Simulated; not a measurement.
## BaAlSiH: single-point calculation

System: BaAlSiH (4 atoms in the cell).
Method: DFT, PBEsol, all-electron LAPW, scalar-relativistic; levels at fixed fractional wave vectors of a strained or displaced cell, no spin polarisation.

The structure derives from a Materials Project entry. It belongs to a series of runs on one base structure; here: film at in-plane strain +0.02. Figures and captions count atoms from 1; the log counts them from 0 in places.

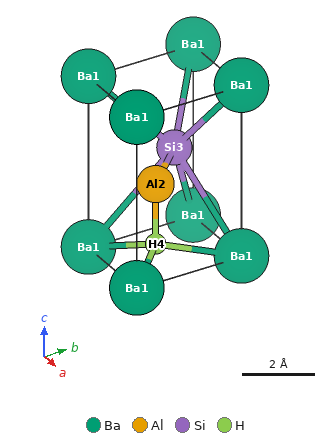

Fig. 1: The structure as given in the input (ball-and-stick view of the cell of the calculation, seen slightly off an axis; atoms are numbered from 1 in the order of the input).

Input
```yaml
crystal:
  lattice:
    - [4.385263409, 0.0, 0.0]
    - [-2.1926317045, 3.79774951448, 0.0]
    - [0.0, 0.0, 4.97894618603]
  atoms:
    - { symbol: Ba, position: [0.0, 0.0, 0.006073598272] }
    - { symbol: Al, position: [0.666666666667, 0.333333333333, 0.471812354814] }
    - { symbol: Si, position: [0.333333333333, 0.666666666667, 0.543770986535] }
    - { symbol: H, position: [0.666666666667, 0.333333333333, 0.121244060379] }
kpoints:
  mp_grid: { grid: [6, 6, 4] }
scf:
  occupations: { method: fixed }
  convergence: { dr2_threshold: 1.0e-10 }
hamiltonian:
  xc: pbesol
  pseudopotentials: { kind: all_electron, lapw: { basis_error: 0.0005 } }
output:
  forces: true
  stress: true
  eigenstates:
    kpoints:
      - [0.0, 0.0, 0.0]
      - [0.545949712, -0.545949712, -0.171628679]
      - [0.0, 0.545949712, -0.171628679]
      - [0.545949712, 0.0, 0.171628679]
      - [0.0, 0.0, 0.5]
      - [-0.5, 0.0, 0.0]
      - [-0.5, 0.5, 0.0]
      - [0.0, -0.5, 0.0]
      - [-0.5, 0.0, -0.5]
      - [-0.5, 0.5, 0.5]
      - [0.0, -0.5, 0.5]
  eigenvalues: true
```

Machine: 1 thread of Intel Xeon @ 2.90GHz (Ice Lake), 64 GiB of memory available, shared host.

Command:
```bash
dft run input.yaml --threads 1 --pin off --max-ram 3072MiB --backend cpu --events-out ev --progress --plain --runs-dir out
```

Log
```
LAPW: plane waves up to 9.188 Å⁻¹, error target 5.0e-4 eV per atom; small_component_spin mean_spin; H in spheres of 0.661 Å, 1 of its electrons in bands, Dirac shells []; Al in spheres of 1.085 Å, 11 of its electrons in bands, Dirac shells []; Si in spheres of 1.268 Å, 12 of its electrons in bands, Dirac shells []; Ba in spheres of 1.268 Å, 28 of its electrons in bands, Dirac shells [] (how accurate: hamiltonian.pseudopotentials.lapw.basis_error, Limitations)
Engine: dft, x86_64-unknown-linux-gnu
Pseudopotentials: kind: all_electron
Pseudopotential: Ba, LAPW, valence charge 28, lapw/all_electron/scalar/gaussian/Ba, Koelling and Harmon's equation, gaussian nucleus
Pseudopotential: Al, LAPW, valence charge 11, lapw/all_electron/scalar/gaussian/Al, Koelling and Harmon's equation, gaussian nucleus
Pseudopotential: Si, LAPW, valence charge 12, lapw/all_electron/scalar/gaussian/Si, Koelling and Harmon's equation, gaussian nucleus
Pseudopotential: H, LAPW, valence charge 1, lapw/all_electron/scalar/gaussian/H, Koelling and Harmon's equation, gaussian nucleus
Functional definition: PBEsol
  exchange = pbesol_x
  correlation = pbesol_c
davidson cushion auto → on  (no smearing: the cushion is to keep the highest requested band from converging to the state above it; pin scf.eigensolver.cushion to override)
Crystal: 4 atoms, lattice volume = 82.920 Å³
Basis set: ecut = 321.6082949031491 eV, 1107 PW (Γ), exchange–correlation at level 2
Bands: 32, of which v1, the nominal top of the filled ones, is band 26 counted from 1 (25 counted from 0)
Symmetry: 6 space group operations
Space group: P3m1 (ITA 156), of the structure as read, at distance tolerance 4.4e-5 Å
k-points: 24 of 144 (time reversal used)
Non-local potential: Ba, projectors of the file, none
Non-local potential: Al, projectors of the file, none
Non-local potential: Si, projectors of the file, none
Non-local potential: H, projectors of the file, none
Initial density: superposition of atomic densities (chi_scale 0.1, normalization cell, long waves kept (reshape's long-wave potential 0.00 eV rms))
Initial wavefunctions: plane waves of lowest kinetic energy (no species holds an atomic orbital)
Functional: x = pbesol(κ = 0.804, μ = 0.12345679012345678), c = pbesol(β = 0.046)
iter 1 solved again at ethr=2.56e-3 eV; its pass at ethr=1.00e-1 eV (dr2=1.33e0 eV) is discarded
SCF iter   1: F=—  HF=-235775.968114 eV  |F-HF|=—  |Δ(HF+E_count)|=         —  Δρ=3.48e-2  dr2=1.33e0  ethr=2.56e-3  ⟨swp⟩=2.0  Hψ=5364  notcnv=0
preconditioner: auto → Resta (q_TF=auto, 2.524 Å⁻¹)  ε∞=3.4  [insulator: Δε(μ)=1.101 eV  Ē_g=10.567 eV  n_scr=22 (ndim 8)  ℏωp=16.3 eV  f_vac=0.000  ε∞_Penn≈3.4]
SCF iter   2: F=—  HF=-235775.569403 eV  |F-HF|=—  |Δ(HF+E_count)|=   3.99e-1  Δρ=1.75e-2  dr2=3.47e-1  ethr=2.56e-3  ⟨swp⟩=3.0  Hψ=2467  notcnv=0
iter 3 solved again at ethr=1.91e-5 eV; its pass at ethr=6.68e-4 eV (dr2=9.94e-3 eV) is discarded
SCF iter   3: F=—  HF=-235775.464345 eV  |F-HF|=—  |Δ(HF+E_count)|=   1.05e-1  Δρ=3.03e-3  dr2=9.94e-3  ethr=1.91e-5  ⟨swp⟩=2.4  Hψ=4292  notcnv=0
SCF iter   4: F=—  HF=-235775.465585 eV  |F-HF|=—  |Δ(HF+E_count)|=         —  Δρ=6.29e-4  dr2=5.67e-4  ethr=1.91e-5  ⟨swp⟩=3.0  Hψ=2520  notcnv=0
the basis was enlarged: its passes take 322.7 KiB over the memory plan, 1 of 1 planned eigensolver slots
SCF iter   5: F=—  HF=-235775.465086 eV  |F-HF|=—  |Δ(HF+E_count)|=   4.99e-4  Δρ=2.20e-4  dr2=5.78e-5  ethr=1.09e-6  ⟨swp⟩=3.5  Hψ=2638  notcnv=0  defer=1
SCF iter   6: F=—  HF=-235775.465107 eV  |F-HF|=—  |Δ(HF+E_count)|=   2.12e-5  Δρ=6.91e-5  dr2=5.38e-6  ethr=1.11e-7  ⟨swp⟩=3.1  Hψ=2638  notcnv=0  defer=1
SCF iter   7: F=—  HF=-235775.465105 eV  |F-HF|=—  |Δ(HF+E_count)|=   1.93e-6  Δρ=2.15e-5  dr2=5.38e-7  ethr=1.03e-8  ⟨swp⟩=3.2  Hψ=2606  notcnv=0
SCF iter   8: F=—  HF=-235775.465105 eV  |F-HF|=—  |Δ(HF+E_count)|=   3.28e-8  Δρ=6.06e-6  dr2=3.47e-8  ethr=1.04e-9  ⟨swp⟩=3.0  Hψ=2605  notcnv=0
SCF iter   9: F=—  HF=-235775.465105 eV  |F-HF|=—  |Δ(HF+E_count)|=   4.57e-9  Δρ=1.53e-6  dr2=2.50e-9  ethr=6.68e-11  ⟨swp⟩=3.1  Hψ=2588  notcnv=0
SCF iter  10: F=—  HF=-235775.465105 eV  |F-HF|=—  |Δ(HF+E_count)|=   1.05e-9  Δρ=5.50e-7  dr2=3.21e-10  ethr=5.40e-12 (applied; sched 4.81e-12)  ⟨swp⟩=3.0  Hψ=2526  notcnv=0
SCF iter  11: F=-235775.465105 eV  HF=-235775.465105 eV  |F-HF|=5.82e-11  |Δ(HF+E_count)|=  8.73e-11  Δρ=1.26e-7  dr2=1.69e-11  ethr=5.05e-12 (applied; sched 1.00e-12)  ⟨swp⟩=2.0  Hψ=2400  notcnv=0
SCF 1 converged in 11 iterations: F = -235775.465105 eV  dr2 = 1.69e-11
```

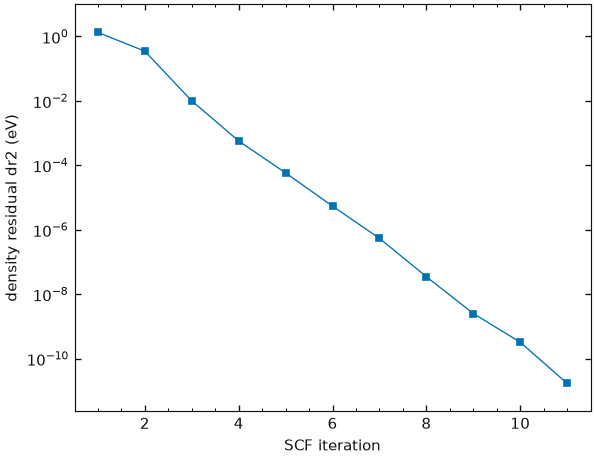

Fig. 2: Convergence of the self-consistent field: density residual dr2 against the SCF iteration. The residual falls at every step.

```
NSCF: frozen V_eff on 11 k-points
SCF converged after 11 iterations
Free energy (F): -235775.465105 eV
Harris-Foulkes:  -235775.465105 eV  (|F-HF|=5.82e-11)
Internal energy: -235775.465105 eV  (E = F + TS)
E sigma→0 (E₀):  -235775.465105 eV
Fermi energy:    9.142079 eV
--- Per-component energies (eV) ---
  E_band       = -3422.178272
  E_kinetic    = 250284.376856
  E_xc         = -6362.335533
  E_electrostatic = -479697.506428  (all electrons and nuclei)
  E_smearing   = -0.000000  (= −TS)
  E_closure    = 0.000000  (closes the sum)
  E_atoms      = -235758.200508  (free atoms, spherical and without spin; not in F)
  Σ components = -235775.465105   (vs F -235775.465105, Δ=0.00e0)
  Basis errors (estimates in eV, not in F): energy 2.2e-4 per atom: plane waves 2.0e-4 (1.2e-4 summed), levels above the bands 0.0e0, relativity 2.3e-8, radial functions 2.0e-5, core shells 1.6e-9; eigenvalues (radial functions only) 7.8e-6; not estimated: angular momenta, meshes, grids; target (lapw.basis_error) 5.0e-4; muffin-tin radii H 0.661 Å, Al 1.085 Å, Si 1.268 Å, Ba 1.268 Å
--- Forces (eV/Å), atoms counted from 1 ---
  atom   1  Ba     0.00000000     0.00000000    -0.00042390
  atom   2  Al    -0.00000000     0.00000000    -0.00222774
  atom   3  Si     0.00000000    -0.00000000     0.00102555
  atom   4  H      0.00000000    -0.00000000     0.00162596
  max |Σ_I F_I| component: 1.27e-7 eV/Å
--- Stress (GPa, compression-positive) ---
       -2.649983       0.000000       0.000000
        0.000000      -2.649983      -0.000000
        0.000000      -0.000000      -0.002908
  P = ⅓ Tr σ = -1.7676 GPa (-17.676 kbar)
--- Band table (eV; the first three rows and the last of 24) ---
  k-point 0: bands = ["-227.4498", "-164.6727", "-164.6621", "-164.6621", "-123.6163", "-93.4782", "-79.8988", "-79.8988", "-79.8742", "-73.6001", "-73.5949", "-73.5949", "-73.5871", "-73.5871", "-55.1672", "-55.1506", "-55.1506", "-17.9292", "-3.3334", "-2.9770", "-2.9770", "0.3669", "5.1642", "8.3701", "8.3701", "8.5220", "10.1080", "12.0163", "12.0163", "13.4071", "13.4071", "13.6598"]
  k-point 1: bands = ["-227.4498", "-164.6727", "-164.6621", "-164.6621", "-123.6163", "-93.4782", "-79.8988", "-79.8988", "-79.8742", "-73.6001", "-73.5949", "-73.5949", "-73.5870", "-73.5870", "-55.1672", "-55.1506", "-55.1506", "-17.9263", "-3.5172", "-2.9696", "-2.9696", "0.8448", "4.6260", "8.5450", "8.5450", "8.7663", "10.4947", "11.0976", "11.0976", "12.3601", "12.3601", "12.6233"]
  k-point 2: bands = ["-227.4498", "-164.6727", "-164.6621", "-164.6621", "-123.6163", "-93.4782", "-79.8988", "-79.8988", "-79.8742", "-73.6001", "-73.5949", "-73.5949", "-73.5870", "-73.5870", "-55.1672", "-55.1506", "-55.1506", "-17.9234", "-3.6777", "-2.9621", "-2.9621", "1.4166", "3.9914", "8.7651", "8.7651", "9.1421", "10.6287", "10.6287", "10.6596", "11.5764", "11.5764", "12.5609"]
  k-point 23: bands = ["-227.4498", "-164.6727", "-164.6621", "-164.6621", "-123.6163", "-93.4782", "-79.8988", "-79.8988", "-79.8742", "-73.6001", "-73.5949", "-73.5949", "-73.5870", "-73.5870", "-55.1672", "-55.1506", "-55.1506", "-17.8744", "-3.4717", "-3.3434", "-3.3324", "2.3061", "3.3107", "6.0674", "6.9571", "8.6390", "12.2623", "13.0568", "13.3581", "14.1343", "14.2198", "14.5901"]
```

Key numbers

| quantity | value |
| --- | --- |
| outcome | converged |
| space group (tolerance 0.01 Å) | P3m1 (156) |
| electrons in bands (core shells apart) | 52 |
| free energy | −235775.4651 eV |
| Fermi energy | 9.142 eV |
| gap on the k-point mesh | 0.65 eV |
| pressure | −1.77 GPa |
| largest force (length of the vector) | 0.002 eV/Å |
| wall time | 34 s |
| peak memory | 0.41 GiB |
